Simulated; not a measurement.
## Electronic structure of ThGe in real space

Input

```
crystal:
  lattice:
    - [0.061573, 3.120655, 3.075326]
    - [3.026169, 0.078202, 3.058698]
    - [3.009277, 3.087134, 0.095094]
  atoms:
    - { symbol: Th, position: [0.5, 0.5, 0.5], spin: 0.5, spin_axis: [0.5, 0.0, 0.0] }
    - { symbol: Ge, position: [0.0, 0.0, 0.0] }
hamiltonian:
  xc: r2scan
  pseudopotentials: { kind: paw_fr }
magnetization:
  noncollinear: true
  spin_orbit: true
kpoints:
  mp_grid: { grid: [8, 8, 8] }
scf:
  occupations: { method: fermi_dirac, width: 0.025 }
output:
  forces: true
  stress: true
  eigenvalues: true
  write_density: true
  write_potential: true
  elf: true
  volumetric_format: npy
```

Launched as:

```sh
dft run input.yaml --threads 2 --pin off --max-ram 5120MiB --backend cpu --events-out ev --progress --plain --runs-dir out
```

Below, planes, directions and counts refer to the conventional cell (a = 4.19 Å, b = 4.22 Å, c = 4.30 Å, α = 60.75°, β = 89.37°, γ = 60.63°).

Space group P-1; changed on purpose from its base cell (cell strained at random at fixed volume); the program warned that a starting moment wasn't kept.

Method: Kohn-Sham DFT of a periodic cell, r2SCAN, spin-orbit coupling, built-in PAW.

In a PAW calculation such maps are meaningful between the atoms, not at the nuclei.

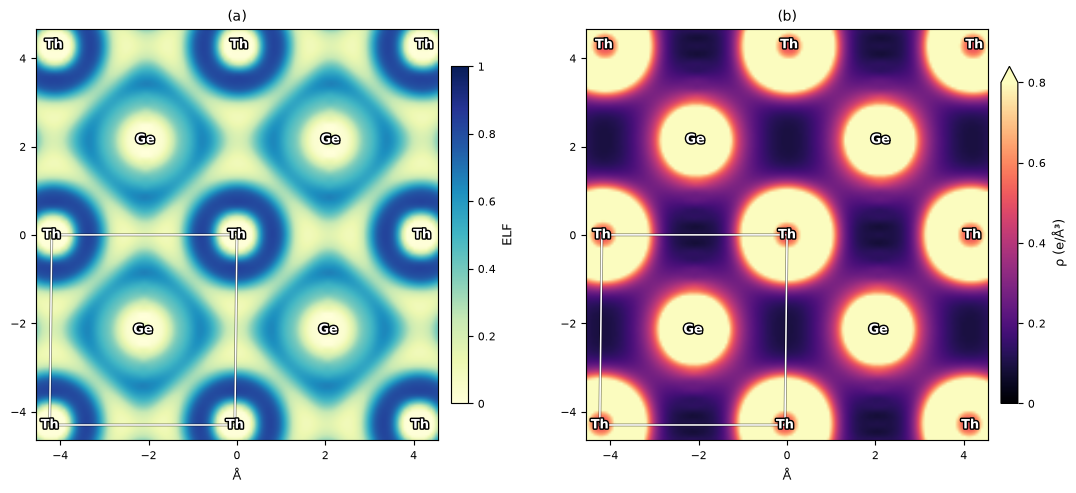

Figure 1. (a) ELF; (b) valence pseudo-density on the (010) plane of the conventional cell.

> What do the fields say about this system?

Atoms in the plane: Th and Ge. Th–Ge (2.99 Å): the density is about 0.29 e/Å³ at the midpoint; the ELF peaks at about 0.55 in the valence shell of Ge, 1.2 Å from its nucleus, and drops to about 0.30 between the two atoms. Between the atoms the lowest density in this plane is 0.08 e/Å³. The features right at Th lie inside the PAW spheres, where the map follows smoothed inner orbitals and isn't to be read closely.

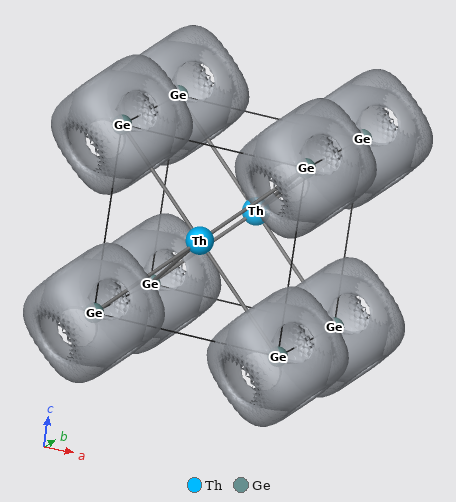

Figure 2. Isosurface of the ELF at 0.6 (grey), seen slightly off an axis. Only the valence region is drawn (cores and ρ < 0.01 e/Å³ removed). Sticks mark near contacts.

> Describe the localisation domains.

At this value the surface marks out one region wrapped around Ge (its valence shell), counted in one cell of 2 atoms. Any copies at cell faces, edges or corners count once. Along the contacts the grid gives the following. Th–Ge (3.07 Å): the ELF peaks at about 0.55 in the valence shell of Ge, 1.2 Å from its nucleus, and drops to about 0.30 between the two atoms; no shared electron pair shows on this line.

> Does the calculation give a band gap?

It is gapless in this calculation (a metal or semimetal).

The run behind this (2 atoms in its input) needed 4.1 min (wall time) on 2 threads of Arm Neoverse V2, with a peak memory of 1.5 GiB. The host was shared, so the time is rough. The program was a development build.
